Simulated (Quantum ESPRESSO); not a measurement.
# V3Au: magnetism against volume

Aim: follow moments and order energies of V3Au with volume.

Main program and level: Quantum ESPRESSO 7.5; PBE; plane waves with GBRV 1.5 PBE potentials, no spin-orbit coupling.

### Step 1. The starting structure

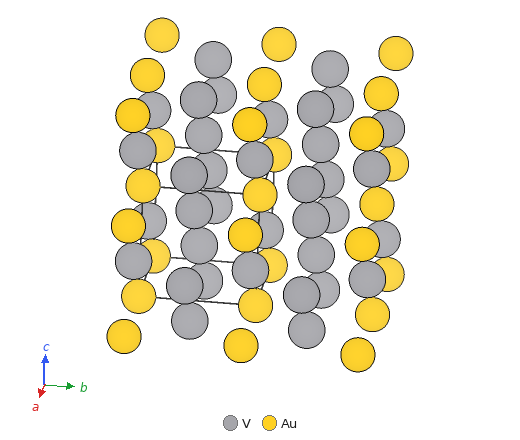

The starting structure, seen slightly off an axis (vanadium grey, gold yellow). 2×2×2 cells are drawn. Some periodic images of atoms are drawn too.

Structure file:

```cif
data_structure
_symmetry_space_group_name_H-M 'P 1'
_symmetry_Int_Tables_number 1
_cell_length_a 3.9640
_cell_length_b 3.9640
_cell_length_c 3.9640
_cell_angle_alpha 90.000
_cell_angle_beta 90.000
_cell_angle_gamma 90.000
_cell_volume 62.29
loop_
_atom_site_label
_atom_site_type_symbol
_atom_site_fract_x
_atom_site_fract_y
_atom_site_fract_z
_atom_site_occupancy
V1 V 0.00000 0.50000 0.50000 1
V2 V 0.50000 0.00000 0.50000 1
V3 V 0.50000 0.50000 0.00000 1
Au4 Au 0.00000 0.00000 0.00000 1
```

The cell comes from the Crystallography Open Database.

### Step 2. Volume 0.94, ferro +++

All lengths scale alike; the factor is that of the volume. Atoms keep their fractional places. Seeded atoms are those given a starting moment.

ASE passes magmoms on as starting_magnetization. pw.x reads values of 1 or more as Bohr magnetons; where all are smaller, it reads them as fractions of the valence charge.

File pw.py:

```python
from ase import Atoms
from ase.calculators.espresso import Espresso, EspressoProfile

atoms = Atoms(['V', 'V', 'V', 'Au'],
    cell=[[3.88307933, 0.0, 0.0],
         [0.0, 3.88307933, 0.0],
         [0.0, 0.0, 3.88307933]],
    scaled_positions=[[0.0, 0.5, 0.5],
         [0.5, 0.0, 0.5],
         [0.5, 0.5, 0.0],
         [0.0, 0.0, 0.0]],
    pbc=True,
    magmoms=[1.5, 1.5, 1.5, 0.0])
input_data = {
    'control': {'calculation': 'scf', 'prefix': 'pwscf', 'outdir': './tmp', 'disk_io': 'nowf', 'tprnfor': True, 'tstress': True},
    'system': {'ecutwfc': 40.0, 'ecutrho': 280.0, 'nbnd': 36, 'occupations': 'smearing', 'smearing': 'fd', 'degauss': 0.00999582, 'nspin': 2},
    'electrons': {'conv_thr': 8e-09, 'electron_maxstep': 150, 'mixing_beta': 0.3},
}
atoms.calc = Espresso(
    profile=EspressoProfile(command='mpirun -n 2 pw.x -nk 2', pseudo_dir='pseudo'),
    pseudopotentials={'V': 'v_pbe_v1.4.uspp.F.UPF', 'Au': 'au_pbe_v1.uspp.F.UPF'},
    input_data=input_data,
    kpts=(8, 8, 8),
    koffset=(0, 0, 0))
atoms.get_potential_energy()
energy = atoms.calc.results['free_energy']
print(f'free energy: {energy:.6f} eV')
print('site moments (muB):', atoms.get_magnetic_moments().round(3))
```

On the command line:

```sh
$ OMP_NUM_THREADS=1 python3 pw.py > pw.log
```

Log:

```text
free energy: -7486.008818 eV
site moments (muB): [0. 0. 0. 0.]

--- espresso.pwo ---
Program PWSCF v.7.5 starts

Warning: card &CELL ignored
Warning: card &FCP ignored
Warning: card &RISM ignored

     Message from routine setup:
     using ibrav=0 with symmetry is DISCOURAGED, use correct ibrav instead

     K-points division:     npool     =       2
     Subspace diagonalization in iterative solution of the eigenvalue problem:

     bravais-lattice index     =            0
     lattice parameter (alat)  =       7.3380  a.u.
     unit-cell volume          =     395.1167 (a.u.)^3
     number of atoms/cell      =            4
     number of atomic types    =            2
     number of electrons       =        50.00
     number of Kohn-Sham states=           36
     kinetic-energy cutoff     =      40.0000  Ry
     charge density cutoff     =     280.0000  Ry
     scf convergence threshold =      8.0E-09
     mixing beta               =       0.3000
     number of iterations used =            8  plain     mixing
     Exchange-correlation= SLA  PW   PBE  PBE
                           (   1   4   3   4   0   0   0)

     celldm(1)=   7.337956  celldm(2)=   0.000000  celldm(3)=   0.000000
     celldm(4)=   0.000000  celldm(5)=   0.000000  celldm(6)=   0.000000

     crystal axes: (cart. coord. in units of alat)
               a(1) = (   1.000000   0.000000   0.000000 )
               a(2) = (   0.000000   1.000000   0.000000 )
               a(3) = (   0.000000   0.000000   1.000000 )

     reciprocal axes: (cart. coord. in units 2 pi/alat)
               b(1) = (  1.000000  0.000000  0.000000 )
               b(2) = (  0.000000  1.000000  0.000000 )
               b(3) = (  0.000000  0.000000  1.000000 )

     PseudoPot. # 1 for V  read from file:
     v_pbe_v1.4.uspp.F.UPF
     Pseudo is Ultrasoft + core correction, Zval = 13.0

     PseudoPot. # 2 for Au read from file:
     au_pbe_v1.uspp.F.UPF
     Pseudo is Ultrasoft + core correction, Zval = 11.0

     atomic species   valence    mass     pseudopotential
     V                13.00    50.94150     V ( 1.00)
     Au               11.00   196.96657     Au( 1.00)

     Starting magnetic structure
     atomic species   magnetization
     V               0.115
     Au              0.000

     48 Sym. Ops., with inversion, found

   Cartesian axes

     site n.     atom                  positions (alat units)
         1        V      tau(   1) = (   0.0000000   0.5000000   0.5000000  )
         2        V      tau(   2) = (   0.5000000   0.0000000   0.5000000  )
         3        V      tau(   3) = (   0.5000000   0.5000000   0.0000000  )
         4        Au     tau(   4) = (   0.0000000   0.0000000   0.0000000  )

     number of k points=    35  Fermi-Dirac smearing, width (Ry)=  0.0100
                       cart. coord. in units 2pi/alat
        k(    1) = (   0.0000000   0.0000000   0.0000000), wk =   0.0019531
        k(    2) = (   0.0000000   0.0000000   0.1250000), wk =   0.0117188
        k(    3) = (   0.0000000   0.0000000   0.2500000), wk =   0.0117188
        k(    4) = (   0.0000000   0.0000000   0.3750000), wk =   0.0117188
        k(    5) = (   0.0000000   0.0000000  -0.5000000), wk =   0.0058594
        [... 30 further k-points ...]

     Dense  grid:    31343 G-vectors     FFT dimensions: (  40,  40,  40)

     Smooth grid:    13517 G-vectors     FFT dimensions: (  30,  30,  30)

     Check: negative core charge=   -0.000002
     Generating pointlists ...
     new r_m :   0.2917 (alat units)  2.1403 (a.u.) for type    1
     new r_m :   0.2917 (alat units)  2.1403 (a.u.) for type    2

     Initial potential from superposition of free atoms

     starting charge      49.9962, renormalised to      50.0000

     negative rho (up, down):  2.258E-03 1.789E-03
     Starting wfcs are   39 randomized atomic wfcs

     Self-consistent Calculation

     iteration #  1     ecut=    40.00 Ry     beta= 0.30
     Davidson diagonalization with overlap
     ethr =  1.00E-02,  avg # of iterations =  3.7

     negative rho (up, down):  2.011E-03 2.161E-03

     total energy              =    -549.54446809 Ry
     estimated scf accuracy    <       2.02359452 Ry

     total magnetization       =     2.61 Bohr mag/cell
     absolute magnetization    =     2.68 Bohr mag/cell

     iteration #  2     ecut=    40.00 Ry     beta= 0.30
     Davidson diagonalization with overlap
     ethr =  4.05E-03,  avg # of iterations =  2.1

     negative rho (up, down):  2.057E-03 2.405E-03

     total energy              =    -550.12734645 Ry
     estimated scf accuracy    <       0.84202608 Ry

     total magnetization       =     2.28 Bohr mag/cell
     absolute magnetization    =     2.31 Bohr mag/cell

     [... further iterations left out ...]

     iteration # 16     ecut=    40.00 Ry     beta= 0.30
     Davidson diagonalization with overlap
     ethr =  5.88E-10,  avg # of iterations =  2.3

     negative rho (up, down):  2.392E-03 2.395E-03

     total energy              =    -550.21154787 Ry
     estimated scf accuracy    <       0.00000002 Ry

     total magnetization       =     0.00 Bohr mag/cell
     absolute magnetization    =     0.00 Bohr mag/cell

     iteration # 17     ecut=    40.00 Ry     beta= 0.30
     Davidson diagonalization with overlap
     ethr =  4.79E-11,  avg # of iterations =  2.0

     negative rho (up, down):  2.393E-03 2.394E-03

     Magnetic moment per site  (integrated on atomic sphere of radius R)
     atom   1 (R=0.292)  charge= 11.5033  magn=  0.0005
     atom   2 (R=0.292)  charge= 11.5033  magn=  0.0005
     atom   3 (R=0.292)  charge= 11.5033  magn=  0.0005
     atom   4 (R=0.292)  charge=  9.1307  magn=  0.0000

     End of self-consistent calculation

     [... lines left out ...]
     the Fermi energy is    16.3540 ev

!    total energy              =    -550.21154789 Ry
     estimated scf accuracy    <          5.3E-09 Ry
     smearing contrib. (-TS)   =      -0.02779711 Ry
     internal energy E=F+TS    =    -550.18375078 Ry

     The total energy is F=E-TS. E is the sum of the following terms:
     one-electron contribution =    -138.01465473 Ry
     hartree contribution      =     100.28439917 Ry
     xc contribution           =    -121.02256452 Ry
     ewald contribution        =    -391.43093070 Ry

     total magnetization       =     0.00 Bohr mag/cell
     absolute magnetization    =     0.00 Bohr mag/cell

     convergence has been achieved in  17 iterations

     negative rho (up, down):  2.393E-03 2.394E-03

     Forces acting on atoms (cartesian axes, Ry/au):

     atom    1 type  1   force =     0.00000000    0.00000000    0.00000000
     atom    2 type  1   force =     0.00000000    0.00000000    0.00000000
     atom    3 type  1   force =     0.00000000    0.00000000    0.00000000
     atom    4 type  2   force =     0.00000000    0.00000000    0.00000000

     Total force =     0.000000     Total SCF correction =     0.000000

     Computing stress (Cartesian axis) and pressure

     negative rho (up, down):  2.393E-03 2.394E-03
          total   stress  (Ry/bohr**3)                   (kbar)     P=      -13.53
  -0.00009197   0.00000000   0.00000000          -13.53        0.00        0.00
   0.00000000  -0.00009197   0.00000000            0.00      -13.53        0.00
   0.00000000   0.00000000  -0.00009197            0.00        0.00      -13.53

=------------------------------------------------------------------------------=
   JOB DONE.
=------------------------------------------------------------------------------=
```

It took 69 s on 2 MPI ranks of Arm Neoverse V1, shared host; peak memory 0.45 GiB; 2.3 min of CPU time.

Spin moment in the atom's sphere by atom:

```csv
atom,spin moment in the atom's sphere (μB)
V1,0.0005
V2,0.0005
V3,0.0005
Au4,0.0000
```

Numbers from this step:

| Quantity | Value |
| --- | --- |
| smearing term TS | 0.3782 eV |
| pressure | -1.353 GPa |
| magnetization | 0 μB |
| absolute magnetization | 0 μB |
| final state | non-magnetic |

### Step 3. Volume 0.94, ferri ++-

pw.py, as its differences from that of step 2:

```diff
@@ -12,6 +12,6 @@
     pbc=True,
-    magmoms=[1.5, 1.5, 1.5, 0.0])
+    magmoms=[1.5, 1.5, -1.5, 0.0])
 input_data = {
     'control': {'calculation': 'scf', 'prefix': 'pwscf', 'outdir': './tmp', 'disk_io': 'nowf', 'tprnfor': True, 'tstress': True},
-    'system': {'ecutwfc': 40.0, 'ecutrho': 280.0, 'nbnd': 36, 'occupations': 'smearing', 'smearing': 'fd', 'degauss': 0.00999582, 'nspin': 2},
+    'system': {'ecutwfc': 40.0, 'ecutrho': 280.0, 'nbnd': 35, 'occupations': 'smearing', 'smearing': 'fd', 'degauss': 0.00999582, 'nspin': 2},
     'electrons': {'conv_thr': 8e-09, 'electron_maxstep': 150, 'mixing_beta': 0.3},
```

On the command line:

```sh
$ OMP_NUM_THREADS=1 python3 pw.py > pw.log
```

Log:

```text
     [... lines left out ...]
free energy: -7486.008818 eV
site moments (muB): [-0.002 -0.002 -0.002 -0.   ]
--- espresso.pwo ---
Program PWSCF v.7.5 starts
     [... lines left out ...]
     number of atoms/cell      =            4
     [... lines left out ...]
     number of electrons       =        50.00
     number of Kohn-Sham states=           35
     kinetic-energy cutoff     =      40.0000  Ry
     charge density cutoff     =     280.0000  Ry
     scf convergence threshold =      8.0E-09
     [... lines left out ...]
     16 Sym. Ops., with inversion, found
     [... lines left out ...]
     number of k points=    75  Fermi-Dirac smearing, width (Ry)=  0.0100
     [... lines left out ...]
     iteration # 24     ecut=    40.00 Ry     beta= 0.30
     [... lines left out ...]
     Magnetic moment per site  (integrated on atomic sphere of radius R)
     atom   1 (R=0.292)  charge= 11.5033  magn= -0.0022
     atom   2 (R=0.292)  charge= 11.5033  magn= -0.0022
     atom   3 (R=0.292)  charge= 11.5033  magn= -0.0018
     atom   4 (R=0.292)  charge=  9.1306  magn= -0.0002
     [... lines left out ...]
     the Fermi energy is    16.3540 ev
!    total energy              =    -550.21154785 Ry
     estimated scf accuracy    <          5.0E-09 Ry
     smearing contrib. (-TS)   =      -0.02779703 Ry
     [... lines left out ...]
     total magnetization       =    -0.01 Bohr mag/cell
     absolute magnetization    =     0.01 Bohr mag/cell
     convergence has been achieved in  24 iterations
     [... lines left out ...]
     Total force =     0.000000     Total SCF correction =     0.000000
     [... lines left out ...]
          total   stress  (Ry/bohr**3)                   (kbar)     P=      -13.64
     [... lines left out ...]
```

Run time: 3.2 min. Hardware: 2 MPI ranks; peak memory 0.53 GiB.

Spin moment in the atom's sphere by atom:

```csv
atom,spin moment in the atom's sphere (μB)
V1,-0.0022
V2,-0.0022
V3,-0.0018
Au4,-0.0002
```

Numbers from this step:

```
smearing term TS       : 0.3782 eV
pressure               : -1.365 GPa
magnetization          : -0.007 μB
absolute magnetization : 0.007 μB
final state            : non-magnetic
```

### Step 4. Volume 0.94, no spin polarisation

pw.py, as its differences from that of step 3:

```diff
@@ -11,7 +11,6 @@
          [0.0, 0.0, 0.0]],
-    pbc=True,
-    magmoms=[1.5, 1.5, -1.5, 0.0])
+    pbc=True)
 input_data = {
     'control': {'calculation': 'scf', 'prefix': 'pwscf', 'outdir': './tmp', 'disk_io': 'nowf', 'tprnfor': True, 'tstress': True},
-    'system': {'ecutwfc': 40.0, 'ecutrho': 280.0, 'nbnd': 35, 'occupations': 'smearing', 'smearing': 'fd', 'degauss': 0.00999582, 'nspin': 2},
+    'system': {'ecutwfc': 40.0, 'ecutrho': 280.0, 'nbnd': 34, 'occupations': 'smearing', 'smearing': 'fd', 'degauss': 0.00999582},
     'electrons': {'conv_thr': 8e-09, 'electron_maxstep': 150, 'mixing_beta': 0.3},
@@ -27,2 +26 @@
 print(f'free energy: {energy:.6f} eV')
-print('site moments (muB):', atoms.get_magnetic_moments().round(3))
```

On the command line:

```sh
$ OMP_NUM_THREADS=1 python3 pw.py > pw.log
```

Log:

```text
     [... lines left out ...]
free energy: -7486.008907 eV
--- espresso.pwo ---
Program PWSCF v.7.5 starts
     [... lines left out ...]
     number of atoms/cell      =            4
     [... lines left out ...]
     number of electrons       =        50.00
     number of Kohn-Sham states=           34
     kinetic-energy cutoff     =      40.0000  Ry
     charge density cutoff     =     280.0000  Ry
     scf convergence threshold =      8.0E-09
     [... lines left out ...]
     48 Sym. Ops., with inversion, found
     [... lines left out ...]
     number of k points=    35  Fermi-Dirac smearing, width (Ry)=  0.0100
     [... lines left out ...]
     iteration # 13     ecut=    40.00 Ry     beta= 0.30
     [... lines left out ...]
     the Fermi energy is    16.3541 ev
!    total energy              =    -550.21155443 Ry
     estimated scf accuracy    <          1.6E-09 Ry
     smearing contrib. (-TS)   =      -0.02779686 Ry
     [... lines left out ...]
     convergence has been achieved in  13 iterations
     [... lines left out ...]
     Total force =     0.000000     Total SCF correction =     0.000000
     [... lines left out ...]
          total   stress  (Ry/bohr**3)                   (kbar)     P=      -13.76
     [... lines left out ...]
```

The job ended after 30 s (2 MPI ranks; peak memory 0.4 GiB).

Numbers from this step:

```yaml
smearing_term_ts: 0.3782 eV
pressure: -1.376 GPa
final_state: non-magnetic (no spin polarisation)
```

### Step 5. Volume 1.1, ferro +++

File pw.py:

```python
from ase import Atoms
from ase.calculators.espresso import Espresso, EspressoProfile

atoms = Atoms(['V', 'V', 'V', 'Au'],
    cell=[[4.09195838, 0.0, 0.0],
         [0.0, 4.09195838, 0.0],
         [0.0, 0.0, 4.09195838]],
    scaled_positions=[[0.0, 0.5, 0.5],
         [0.5, 0.0, 0.5],
         [0.5, 0.5, 0.0],
         [0.0, 0.0, 0.0]],
    pbc=True,
    magmoms=[1.5, 1.5, 1.5, 0.0])
input_data = {
    'control': {'calculation': 'scf', 'prefix': 'pwscf', 'outdir': './tmp', 'disk_io': 'nowf', 'tprnfor': True, 'tstress': True},
    'system': {'ecutwfc': 40.0, 'ecutrho': 280.0, 'nbnd': 36, 'occupations': 'smearing', 'smearing': 'fd', 'degauss': 0.00999582, 'nspin': 2},
    'electrons': {'conv_thr': 8e-09, 'electron_maxstep': 150, 'mixing_beta': 0.3},
}
atoms.calc = Espresso(
    profile=EspressoProfile(command='mpirun -n 2 pw.x -nk 2', pseudo_dir='pseudo'),
    pseudopotentials={'V': 'v_pbe_v1.4.uspp.F.UPF', 'Au': 'au_pbe_v1.uspp.F.UPF'},
    input_data=input_data,
    kpts=(8, 8, 8),
    koffset=(0, 0, 0))
atoms.get_potential_energy()
energy = atoms.calc.results['free_energy']
print(f'free energy: {energy:.6f} eV')
print('site moments (muB):', atoms.get_magnetic_moments().round(3))
```

On the command line:

```sh
$ OMP_NUM_THREADS=1 python3 pw.py > pw.log
```

Log:

```text
     [... lines left out ...]
free energy: -7485.226087 eV
site moments (muB): [0.382 0.382 0.382 0.023]
--- espresso.pwo ---
Program PWSCF v.7.5 starts
     [... lines left out ...]
     number of atoms/cell      =            4
     [... lines left out ...]
     number of electrons       =        50.00
     number of Kohn-Sham states=           36
     kinetic-energy cutoff     =      40.0000  Ry
     charge density cutoff     =     280.0000  Ry
     scf convergence threshold =      8.0E-09
     [... lines left out ...]
     48 Sym. Ops., with inversion, found
     [... lines left out ...]
     number of k points=    35  Fermi-Dirac smearing, width (Ry)=  0.0100
     [... lines left out ...]
     iteration # 17     ecut=    40.00 Ry     beta= 0.30
     [... lines left out ...]
     Magnetic moment per site  (integrated on atomic sphere of radius R)
     atom   1 (R=0.292)  charge= 11.5711  magn=  0.3819
     atom   2 (R=0.292)  charge= 11.5711  magn=  0.3819
     atom   3 (R=0.292)  charge= 11.5711  magn=  0.3819
     atom   4 (R=0.292)  charge=  9.4296  magn=  0.0233
     [... lines left out ...]
     the Fermi energy is    13.4548 ev
!    total energy              =    -550.15401815 Ry
     estimated scf accuracy    <          5.4E-09 Ry
     smearing contrib. (-TS)   =      -0.03111851 Ry
     [... lines left out ...]
     total magnetization       =     1.30 Bohr mag/cell
     absolute magnetization    =     1.31 Bohr mag/cell
     convergence has been achieved in  17 iterations
     [... lines left out ...]
     Total force =     0.000000     Total SCF correction =     0.000000
     [... lines left out ...]
          total   stress  (Ry/bohr**3)                   (kbar)     P=     -204.39
     [... lines left out ...]
```

Elapsed: 72 s, on 2 MPI ranks; peak memory 0.48 GiB.

Read from the output:

```yaml
smearing_term_ts: 0.4234 eV
pressure: -20.44 GPa
magnetization: 1.295 μB
absolute_magnetization: 1.313 μB
final_state: ferromagnetic
largest_moment: 0.3819 μB
```

(Part 1 of 2 ends here.)

[Logs and program files are shortened in this print: banners, set-up blocks, solver, clock and traceback lines can be left out without a mark of their own.]

[Logs are printed without paths, hosts, clocks, repeated set-up lines and the standing remarks that a program may print on its own settings, such as how far it seeks lower states.]

[Hosts, paths, dates, database ids (printed as entryN), source tags and the programs' standing remarks are cut or masked in the printed files.]

[Where a cell is said to come from a database of computed structures, the database is the Materials Project.]
